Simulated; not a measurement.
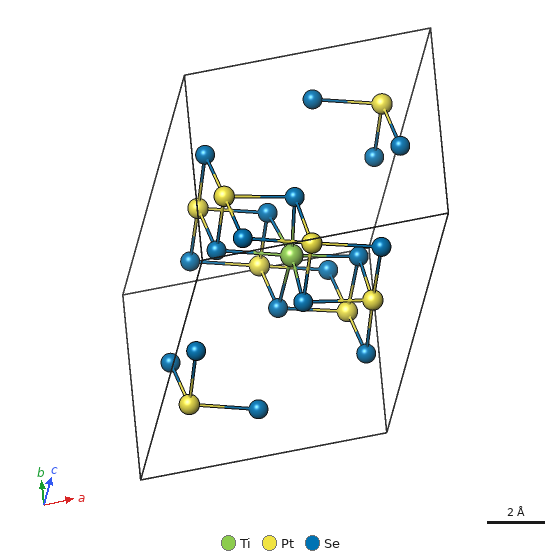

The crystal in a ball-and-stick representation, seen from a general direction. The edges of the supercell are marked. The host is PtSe2, in a cell of 27 sites, and the cell carries a charge of -1.

**Name the defect and give its surroundings.**

Titanium on a platinum site (a substitutional impurity). It is bonded to six Se in a distorted octahedral arrangement at about 2.5 to 2.8 Å.

Setup: unnamed code, DFT PBE, scalar-relativistic, plane waves, PAW; a cutoff energy of 420 eV, k-points on a 2×2×2 grid, Gaussian smearing of 0.01 eV, collinear spins.

**Is there a net moment in the defective cell?**

Yes, 1.0 μB in the cell.

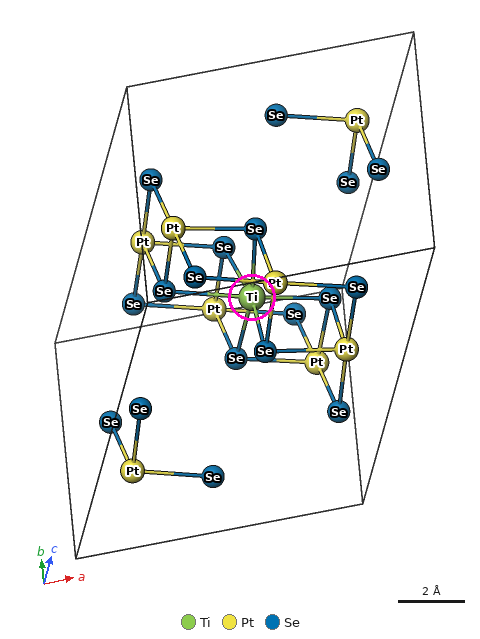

The same cell with a ring at the defect's site.

The atoms were relaxed in the host's cell with DFT PBE, scalar-relativistic, plane waves, PAW.

The PBE relaxation behind this (27 atoms in its input) needed 88 s of wall time on 4 threads of Intel Xeon 6975P-C (Granite Rapids), with a peak memory of 4.1 GiB. The machine was shared, and the program was a development build.
